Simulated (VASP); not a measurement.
# Interstitial O in GePt, part 3 of 6

Aim: the formation energy and local structure of interstitial O in GePt. The start is a cell from a database of measured crystal structures.

VASP 6.6.1, plane waves and PAW; the level of theory is named at each step.

So far. Step 2 (The host at zero pressure): The run ended after 7 ionic steps, 0.011 eV below its first step, once forces and stress met EDIFFG = -0.02. Step 3 (The perfect supercell): The host is treated as a metal, as its relaxation found a gap under 0.3 eV or none, and only the neutral defect is run.

**4. Relaxing the atoms**

This step: PBEsol, spin-polarised, with small moments to start from; plane waves and PAW (O) (VASP 6.6.1).

System of this step: O2. The cell holds 2 atoms: 2 O. Its edges and angles: a = 11.000 Å, b = 11.500 Å, c = 14.000 Å, α = 90.0°, β = 90.0°, γ = 90.0°. Vacuum lies along a, b and c.

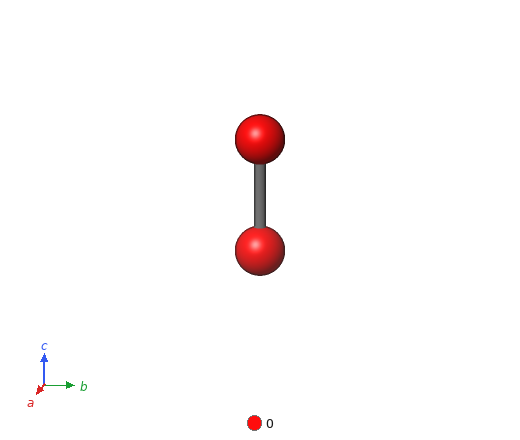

The cell of this step (oxygen red).

The reference for O is the O2 molecule, relaxed in a box at the cutoff of the large cell.

The input, INCAR:

```
SYSTEM = O
PREC = Normal
ENCUT = 400
EDIFF = 1E-05
NELM = 120
ISMEAR = 0
SIGMA = 0.01
LREAL = Auto
ALGO = Fast
GGA = PS
NBANDS = 15
ISPIN = 2
MAGMOM = 1 1
LORBIT = 11
LWAVE = .FALSE.
LCHARG = .FALSE.
NCORE = 4
LASPH = .TRUE.
IBRION = 2
NSW = 20
ISIF = 2
EDIFFG = -0.03
POTIM = 0.4
MAXMIX = 40
ISYM = 0
```

The input, POSCAR:

```
O
1.0
   11.0000000000      0.0000000000      0.0000000000
    0.0000000000     11.5000000000      0.0000000000
    0.0000000000      0.0000000000     14.0000000000
O
2
Direct
    0.5000000000      0.5000000000      0.4567857100
    0.5000000000      0.5000000000      0.5432142900
```

The input, KPOINTS:

```
Automatic mesh
0
Gamma
1 1 1
0 0 0
```

Potentials, in the order of the species: O (PBE family, release 64).

On the command line:

```
mpirun -np 4 vasp_gam
```

The program printed:

```text
[banner, memory and clock lines left out]
running    4 mpi-ranks, on    1 nodes
 distrk:  each k-point on    4 cores,    1 groups
 distr:  one band on    4 cores,    1 groups

 POSCAR found type information on POSCAR O
 POSCAR found :  1 types and       2 ions
|                                                                             |
|               ----> ADVICE to this user running VASP <----                  |
|                                                                             |
|     You have a (more or less) 'small supercell' and for smaller cells       |
|     it is recommended to use the reciprocal-space projection scheme!        |
|     The real-space optimization is not efficient for small cells and it     |
|     is also less accurate ...                                               |
|     Therefore, set LREAL=.FALSE. in the INCAR file.                         |
|                                                                             |

 [... a notice as in an earlier step ...]

 LDA part: xc-table for (Slater+PW92), standard interpolation
 POSCAR, INCAR and KPOINTS ok, starting setup
 FFT: planning ... GRIDC
 FFT: planning ... GRID_SOFT
 FFT: planning ... GRID
 WAVECAR not read
 entering main loop
       N       E                     dE             d eps       ncg     rms          rms(c)
DAV:   1     0.135200423499E+03    0.13520E+03   -0.23873E+03    76   0.336E+02
DAV:   2     0.356628821778E+02   -0.99538E+02   -0.95670E+02   113   0.692E+01
DAV:   3    -0.789963185177E+01   -0.43563E+02   -0.42669E+02   112   0.720E+01
DAV:   4    -0.101600146054E+02   -0.22604E+01   -0.22564E+01    60   0.184E+01
DAV:   5    -0.102163770093E+02   -0.56362E-01   -0.56354E-01    96   0.258E+00    0.640E+00
RMM:   6    -0.987534832866E+01    0.34103E+00   -0.92899E-01    60   0.638E+00    0.309E+00
RMM:   7    -0.102410501095E+02   -0.36570E+00   -0.18582E-01    60   0.294E+00    0.157E+00
RMM:   8    -0.102467305122E+02   -0.56804E-02   -0.17444E-01    60   0.245E+00    0.388E-01
RMM:   9    -0.102594133696E+02   -0.12683E-01   -0.17841E-02    61   0.804E-01    0.234E-01
RMM:  10    -0.102610874432E+02   -0.16741E-02   -0.46188E-03    60   0.449E-01    0.942E-02
RMM:  11    -0.102613012910E+02   -0.21385E-03   -0.69861E-04    61   0.142E-01    0.323E-02
RMM:  12    -0.102613930222E+02   -0.91731E-04   -0.33762E-04    62   0.925E-02    0.210E-02
RMM:  13    -0.102615276321E+02   -0.13461E-03   -0.55812E-05    58   0.416E-02    0.631E-03
RMM:  14    -0.102615697688E+02   -0.42137E-04   -0.12164E-05    51   0.173E-02    0.386E-03
RMM:  15    -0.102616540881E+02   -0.84319E-04   -0.52519E-06    48   0.112E-02    0.251E-03
RMM:  16    -0.102617516971E+02   -0.97609E-04   -0.54668E-06    48   0.941E-03    0.218E-03
RMM:  17    -0.102617974491E+02   -0.45752E-04   -0.31326E-06    46   0.668E-03    0.155E-03
RMM:  18    -0.102618406714E+02   -0.43222E-04   -0.23873E-06    44   0.547E-03    0.106E-03
RMM:  19    -0.102618683769E+02   -0.27705E-04   -0.14981E-06    44   0.471E-03    0.582E-04
RMM:  20    -0.102618828701E+02   -0.14493E-04   -0.85184E-07    41   0.370E-03    0.557E-04
RMM:  21    -0.102619012979E+02   -0.18428E-04   -0.10275E-06    42   0.413E-03    0.402E-04
RMM:  22    -0.102619090219E+02   -0.77240E-05   -0.53226E-07    40   0.343E-03
   1 F= -.10261909E+02 E0= -.10261909E+02  d E =-.102619E+02  mag=     2.0000
 curvature:   0.00 expect dE= 0.000E+00 dE for cont linesearch  0.000E+00
 trial: gam= 0.00000 g(F)=  0.171E+00 g(S)=  0.000E+00 ort = 0.000E+00 (trialstep = 0.100E+01)
 search vector abs. value=  0.171E+00
 bond charge predicted
       N       E                     dE             d eps       ncg     rms          rms(c)
DAV:   1    -0.997225670523E+01    0.28964E+00   -0.40295E+01    88   0.412E+01    0.244E+00
RMM:   2    -0.993420150399E+01    0.38055E-01   -0.45276E-01    60   0.488E+00    0.898E-01
RMM:   3    -0.998921498059E+01   -0.55013E-01   -0.16057E-01    60   0.250E+00    0.588E-01
RMM:   4    -0.999024575112E+01   -0.10308E-02   -0.16114E-02    60   0.830E-01    0.198E-01
RMM:   5    -0.999321364241E+01   -0.29679E-02   -0.97684E-03    60   0.554E-01    0.980E-02
RMM:   6    -0.999456541838E+01   -0.13518E-02   -0.62667E-04    60   0.158E-01    0.485E-02
RMM:   7    -0.999541589171E+01   -0.85047E-03   -0.43954E-04    60   0.130E-01    0.138E-02
RMM:   8    -0.999560238163E+01   -0.18649E-03   -0.31384E-05    57   0.350E-02    0.725E-03
RMM:   9    -0.999569009658E+01   -0.87715E-04   -0.96768E-06    49   0.151E-02    0.383E-03
RMM:  10    -0.999575000214E+01   -0.59906E-04   -0.53085E-06    48   0.113E-02    0.178E-03
RMM:  11    -0.999578129903E+01   -0.31297E-04   -0.15608E-06    46   0.576E-03    0.127E-03
RMM:  12    -0.999579906143E+01   -0.17762E-04   -0.12415E-06    45   0.477E-03    0.629E-04
RMM:  13    -0.999581269208E+01   -0.13631E-04   -0.12023E-06    47   0.500E-03    0.110E-03
RMM:  14    -0.999581842300E+01   -0.57309E-05   -0.36040E-07    40   0.285E-03
   2 F= -.99958184E+01 E0= -.99958184E+01  d E =0.266091E+00  mag=     2.0000
[...]
3 F= -.10275338E+02 E0= -.10275338E+02  d E =-.134292E-01  mag=     2.0000
 curvature:  -0.11 expect dE=-0.984E-05 dE for cont linesearch -0.984E-05
 ZBRENT: interpolating
 opt :   0.1611  next Energy=   -10.275345 (dE=-0.134E-01)
 bond charge predicted
       N       E                     dE             d eps       ncg     rms          rms(c)
DAV:   1    -0.102753489211E+02   -0.12660E-04   -0.56365E-04    74   0.156E-01    0.930E-03
RMM:   2    -0.102753499617E+02   -0.10405E-05   -0.75458E-06    48   0.202E-02
   4 F= -.10275350E+02 E0= -.10275350E+02  d E =-.134409E-01  mag=     2.0000
 curvature:  -0.08 expect dE=-0.136E-06 dE for cont linesearch -0.136E-06
 trial: gam= 0.00000 g(F)=  0.168E-05 g(S)=  0.000E+00 ort =-0.537E-03 (trialstep = 0.832E+00)
 search vector abs. value=  0.168E-05
 reached required accuracy - stopping structural energy minimisation
```

Run time: 21 s. Hardware: 4 MPI ranks of Intel Xeon 6975P-C (Granite Rapids), shared host; peak memory 1.1 GiB.

OUTCAR, selected parts (step 4):

```text
 Found      1 irreducible k-points:

   k-points           NKPTS =      1   k-points in BZ     NKDIM =      1   number of bands    NBANDS=     15

   dimension x,y,z NGX =    54 NGY =   56 NGZ =   70
   dimension x,y,z NGXF=   108 NGYF=  112 NGZF=  140

   ENCUT  =  400.0 eV  29.40 Ry    5.42 a.u.  17.94 18.75 22.83*2*pi/ulx,y,z

   NELECT =      12.0000    total number of electrons

 E-fermi :  -6.7862

 spin component 1
 k-point     1 :       0.0000    0.0000    0.0000
  band No.  band energies     occupation
    ...
      3     -13.4312      1.00000
      4     -13.3212      1.00000
      5     -13.3196      1.00000
      6      -6.8665      1.00000
      7      -6.8646      1.00000
      8      -0.2457      0.00000
      9       0.4630      0.00000
     10       0.5454      0.00000
     11       0.8806      0.00000
     12       0.9694      0.00000
    ...

 spin component 2
 k-point     1 :       0.0000    0.0000    0.0000
  band No.  band energies     occupation
      1     -31.3260      1.00000
      2     -18.6871      1.00000
      3     -12.4106      1.00000
      4     -11.4866      1.00000
      5     -11.4856      1.00000
      6      -4.6132      0.00000
      7      -4.6122      0.00000
      8      -0.1577      0.00000
      9       0.5837      0.00000
     10       0.5937      0.00000
    ...

  Total       -1.5779485     -1.5402676     -1.2067503      0.0000001     -0.0000010      0.0000009
  in kB       -1.4275287     -1.3934398     -1.0917154      0.0000001     -0.0000009      0.0000008
  external PRESSURE =      -1.3042280 kB  Pullay stress =       0.0000000 kB

  energy-cutoff  :      400.00
  volume of cell :     1771.00
      direct lattice vectors                 reciprocal lattice vectors
    11.000000000  0.000000000  0.000000000     0.090909091  0.000000000  0.000000000
     0.000000000 11.500000000  0.000000000     0.000000000  0.086956522  0.000000000
     0.000000000  0.000000000 14.000000000     0.000000000  0.000000000  0.071428571

 POSITION                                       TOTAL-FORCE (eV/Angst)
 -----------------------------------------------------------------------------------
      5.50000      5.75000      6.38574         0.000001      0.000000      0.004669
      5.50000      5.75000      7.61426        -0.000001     -0.000000     -0.004669
 -----------------------------------------------------------------------------------
    total drift:                               -0.000011      0.000011     -0.000059

  FREE ENERGIE OF THE ION-ELECTRON SYSTEM (eV)
  ---------------------------------------------------
  free  energy   TOTEN  =       -10.2753499617 eV

  energy  without entropy=      -10.2753499617  energy(sigma->0) =      -10.27534996

 total charge
# of ion       s       p       d       tot
------------------------------------------
    1        1.636   3.292   0.000   4.928
    2        1.636   3.292   0.000   4.928
--------------------------------------------------
tot          3.272   6.584   0.000   9.856

 magnetization (x)
# of ion       s       p       d       tot
------------------------------------------
    1        0.009   0.804   0.000   0.814
    2        0.009   0.804   0.000   0.814
--------------------------------------------------
tot          0.018   1.609   0.000   1.627

[... 1 part as in an earlier step ...]

[... 3 further parts left out ...]
```

Relaxation path:

```csv
step,energy less that of the first step (eV),largest force (eV/Å)
1,0.0000,1.4890
2,0.2661,5.1704
3,-0.0134,0.0339
4,-0.0134,0.0047
```

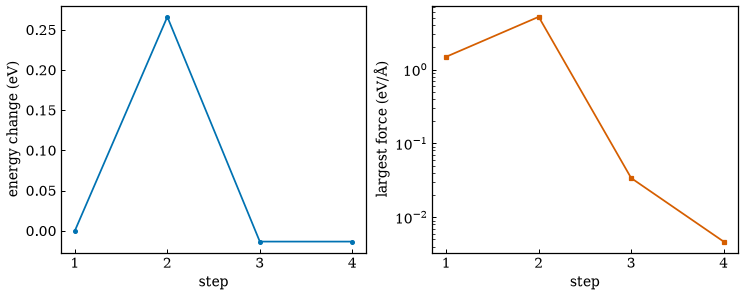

Energy and largest force along the relaxation.

The relaxed structure:

```
O
1.0
    11.00000    0.00000    0.00000
     0.00000   11.50000    0.00000
     0.00000    0.00000   14.00000
O
2
Direct
  0.50000 0.50000 0.45612
  0.50000 0.50000 0.54388
```

Numbers from this step:

| Property | Result |
| --- | --- |
| electronic cycles | 49 |
| electrons | 12 |
| free energy (TOTEN) | -10.28 eV |
| moment of the cell, from the last line of the log | 2 μB |
| gap between the highest filled and lowest empty level | 2.251 eV |

Spin moment in the PAW sphere by atom:

```csv
atom,spin moment in the PAW sphere (μB)
O1,0.814
O2,0.814
```

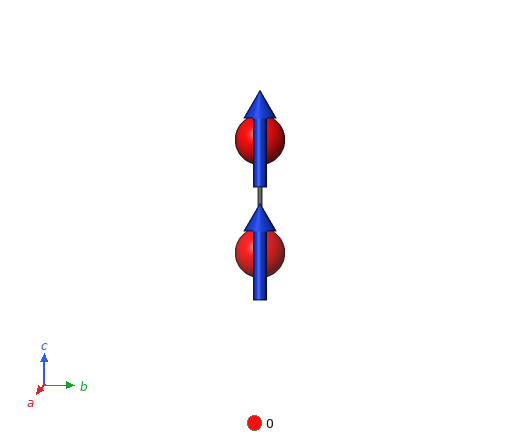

Spin moment in the PAW sphere as arrows, the longest 0.814 μB. Up and down stand for the sign. Arrows give size and sign along the axis of quantisation, drawn up and down the page.

The run ended after 4 ionic steps, 0.013 eV below its first step, once the forces on the free atoms met EDIFFG = -0.03.

Energy at zero smearing: -10.27535 eV.

**5. Reference Ge**

This step: PBEsol; plane waves and PAW (Ge) (VASP 6.6.1).

System of this step: Ge. Symmetry: Fd-3m, No. 227, cubic system. The conventional cell has a = 5.660 Å, b = 5.660 Å, c = 5.660 Å, α = 90.00°, β = 90.00°, γ = 90.00°. Nearest to Ge lie 4 Ge at 2.45 Å.

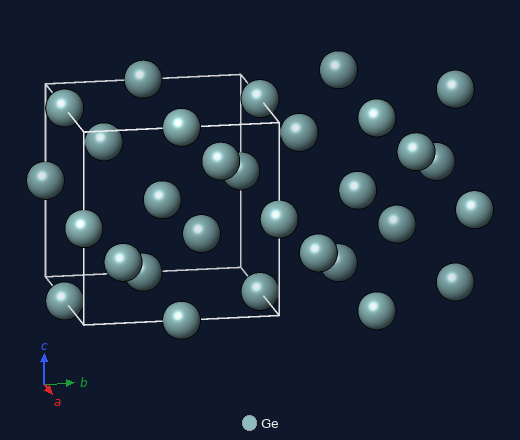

The cell of this step (germanium teal). 1×2×1 conventional cells are drawn. Some periodic images of atoms are drawn too.

Ge is not exchanged here; its energy serves the host's formation enthalpy.

The input, INCAR:

```
SYSTEM = Ge
PREC = Normal
ENCUT = 400
EDIFF = 1E-05
NELM = 120
ISMEAR = 0
SIGMA = 0.1
LREAL = Auto
ALGO = Fast
GGA = PS
NBANDS = 10
LORBIT = 11
LWAVE = .FALSE.
LCHARG = .FALSE.
KPAR = 4
LASPH = .TRUE.
IBRION = 2
NSW = 25
ISIF = 3
EDIFFG = -0.02
POTIM = 0.4
```

The input, POSCAR:

```
Ge
1.0
    0.0000000000      2.8300000000      2.8300000000
    2.8300000000      0.0000000000      2.8300000000
    2.8300000000      2.8300000000      0.0000000000
Ge
2
Direct
    0.0000000000      0.0000000000      0.0000000000
    0.2500000000      0.2500000000      0.2500000000
```

The input, KPOINTS:

```
Automatic mesh
0
Gamma
8 8 8
0 0 0
```

The projector-augmented-wave data sets are Ge (PBE family, release 64).

On the command line:

```
mpirun -np 4 vasp_std
```

The program printed:

```text
[banner, memory and clock lines left out]
running    4 mpi-ranks, on    1 nodes
 distrk:  each k-point on    1 cores,    4 groups
 distr:  one band on    1 cores,    1 groups

 POSCAR found type information on POSCAR Ge
 POSCAR found :  1 types and       2 ions
 [... a notice as in an earlier step ...]

 [... a notice as in an earlier step ...]

 LDA part: xc-table for (Slater+PW92), standard interpolation
 POSCAR, INCAR and KPOINTS ok, starting setup
 FFT: planning ... GRIDC
 FFT: planning ... GRID_SOFT
 FFT: planning ... GRID
 WAVECAR not read
 entering main loop
       N       E                     dE             d eps       ncg     rms          rms(c)
DAV:   1     0.971492719684E+01    0.97149E+01   -0.30461E+03   580   0.551E+02
DAV:   2    -0.929647010239E+01   -0.19011E+02   -0.18332E+02   750   0.795E+01
DAV:   3    -0.990774534301E+01   -0.61128E+00   -0.60941E+00   718   0.144E+01
DAV:   4    -0.990949651588E+01   -0.17512E-02   -0.17511E-02   702   0.863E-01
DAV:   5    -0.990949887594E+01   -0.23601E-05   -0.23603E-05   694   0.313E-02    0.311E+00
RMM:   6    -0.982457783746E+01    0.84921E-01   -0.21723E-02   580   0.789E-01    0.189E+00
RMM:   7    -0.977996701904E+01    0.44611E-01   -0.55007E-02   580   0.137E+00    0.119E-01
RMM:   8    -0.978061237850E+01   -0.64536E-03   -0.31075E-03   580   0.406E-01    0.322E-02
RMM:   9    -0.978067662653E+01   -0.64248E-04   -0.38692E-04   580   0.141E-01    0.284E-02
RMM:  10    -0.978068316623E+01   -0.65397E-05   -0.47508E-05   555   0.484E-02
   1 F= -.97806832E+01 E0= -.97803834E+01  d E =-.978068E+01
 curvature:   0.00 expect dE= 0.000E+00 dE for cont linesearch  0.000E+00
 trial: gam= 0.00000 g(F)=  0.495E-46 g(S)=  0.123E-01 ort = 0.000E+00 (trialstep = 0.100E+01)
 search vector abs. value=  0.123E-01
 bond charge predicted
       N       E                     dE             d eps       ncg     rms          rms(c)
DAV:   1    -0.979097206796E+01   -0.10295E-01   -0.16809E-01   622   0.190E+00    0.321E-01
RMM:   2    -0.978718158983E+01    0.37905E-02   -0.23196E-03   580   0.347E-01    0.179E-01
RMM:   3    -0.978527308320E+01    0.19085E-02   -0.24912E-03   580   0.273E-01    0.324E-02
RMM:   4    -0.978528438117E+01   -0.11298E-04   -0.13300E-04   580   0.787E-02    0.219E-02
RMM:   5    -0.978528726519E+01   -0.28840E-05   -0.91991E-06   435   0.198E-02
   2 F= -.97852873E+01 E0= -.97849636E+01  d E =-.460410E-02
 trial-energy change:   -0.004604  1 .order   -0.004768   -0.012343    0.002808
 step:   0.8045(harm=  0.8147)  dis= 0.00000  next Energy=    -9.785563 (dE=-0.488E-02)
 bond charge predicted
       N       E                     dE             d eps       ncg     rms          rms(c)
DAV:   1    -0.978577162413E+01   -0.48724E-03   -0.65283E-03   644   0.379E-01    0.629E-02
RMM:   2    -0.978563199680E+01    0.13963E-03   -0.86397E-05   580   0.676E-02    0.350E-02
RMM:   3    -0.978556368374E+01    0.68313E-04   -0.93414E-05   580   0.529E-02    0.634E-03
RMM:   4    -0.978556405771E+01   -0.37397E-06   -0.50162E-06   367   0.153E-02
   3 F= -.97855641E+01 E0= -.97852521E+01  d E =-.488089E-02
 curvature:  -0.41 expect dE=-0.246E-07 dE for cont linesearch -0.246E-07
 trial: gam=-0.00221 g(F)=  0.274E-45 g(S)=  0.606E-07 ort = 0.273E-04 (trialstep = 0.961E+00)
 search vector abs. value=  0.100E-09
 reached required accuracy - stopping structural energy minimisation
```

Run time: 3.2 s. Hardware: 4 MPI ranks; peak memory 0.49 GiB; 11 s of CPU time.

Parts of OUTCAR (step 5):

```text
   k-points           NKPTS =     29   k-points in BZ     NKDIM =     29   number of bands    NBANDS=     10

   ENCUT  =  400.0 eV  29.40 Ry    5.42 a.u.   6.53  6.53  6.53*2*pi/ulx,y,z

   NELECT =       8.0000    total number of electrons

 E-fermi :   3.4432

 k-point     1 :       0.0000    0.0000    0.0000
  band No.  band energies     occupation
      1      -9.1765      2.00000
      2       3.2770      1.98124
      3       3.4528      0.89134
      4       3.4528      0.89133
      5       3.4528      0.89132
      6       5.9601      0.00000
      7       5.9601      0.00000
      8       5.9601      0.00000
      9       9.6072      0.00000
     10      12.6630      0.00000

  Total        0.0010229      0.0010229      0.0010229      0.0000000     -0.0000000     -0.0000000
  in kB        0.0353882      0.0353882      0.0353882      0.0000000     -0.0000000     -0.0000000
  external PRESSURE =       0.0353882 kB  Pullay stress =       0.0000000 kB

 POSITION                                       TOTAL-FORCE (eV/Angst)
 -----------------------------------------------------------------------------------
      0.00000      0.00000      0.00000        -0.000000     -0.000000     -0.000000
      1.42514      1.42514      1.42514         0.000000      0.000000      0.000000
 -----------------------------------------------------------------------------------
    total drift:                                0.000000      0.000000      0.000000

  FREE ENERGIE OF THE ION-ELECTRON SYSTEM (eV)
  ---------------------------------------------------
  free  energy   TOTEN  =        -9.7855640577 eV

  energy  without entropy=       -9.7849401070  energy(sigma->0) =       -9.78525208

[... 1 part as in an earlier step ...]

[... 15 further parts left out ...]
```

The run keeps the 48 symmetry operations of its start, so it cannot find a distortion of lower symmetry.

Relaxation path:

```csv
step,energy less that of the first step (eV),largest force (eV/Å),pressure (GPa),volume (Å³)
1,0.0000,0.0000,1.63,45.33
2,-0.0046,0.0000,-0.36,46.55
3,-0.0049,0.0000,0.00,46.31
```

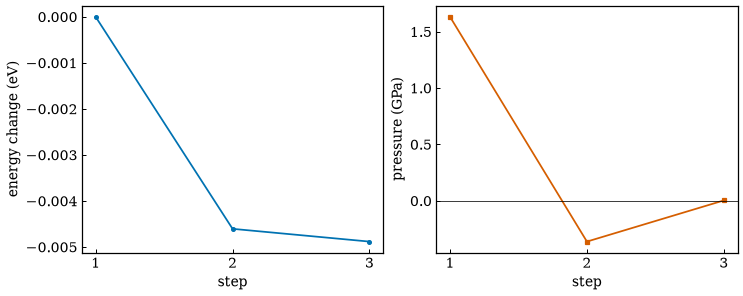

Energy and pressure along the relaxation.

```csv
"conventional cell, symmetrised",before,after,change
a (Å),5.660,5.701,+0.7 %
b (Å),5.660,5.701,+0.7 %
c (Å),5.660,5.701,+0.7 %
volume (Å³/atom),22.67,23.16,+2.2 %
```

Final coordinates:

```xyz
2
Lattice="0.0000 2.8503 2.8503 2.8503 0.0000 2.8503 2.8503 2.8503 0.0000" Properties=species:S:1:pos:R:3 pbc="T T T"
Ge    0.0000    0.0000    0.0000
Ge    1.4251    1.4251    1.4251
```

Numbers from this step:

```yaml
electronic_cycles: 19
electrons: 8
free_energy_toten: -9.786 eV
energy_at_zero_smearing: -9.785 eV
fermi_energy: 3.443 eV
```

The run ended after 3 ionic steps, 0.005 eV below its first step, once forces and stress met EDIFFG = -0.02.

Energy at zero smearing: -9.78525 eV.

[end of part 3 of 6]

[Lines on the potential files, build, host, timing and source positions are cut from VASP's logs without a mark.]

[Logs are printed without paths, hosts, clocks, repeated set-up lines and the standing remarks that a program may print on its own settings, such as how far it seeks lower states.]

[Hosts, paths, dates, database ids (printed as entryN), source tags and the programs' standing remarks are cut or masked in the printed files.]

[Runs that stopped without an error message from VASP are left out.]

[In band tables of VASP the shares of atoms and orbitals are scaled to a sum of 1 inside the atoms' spheres.]
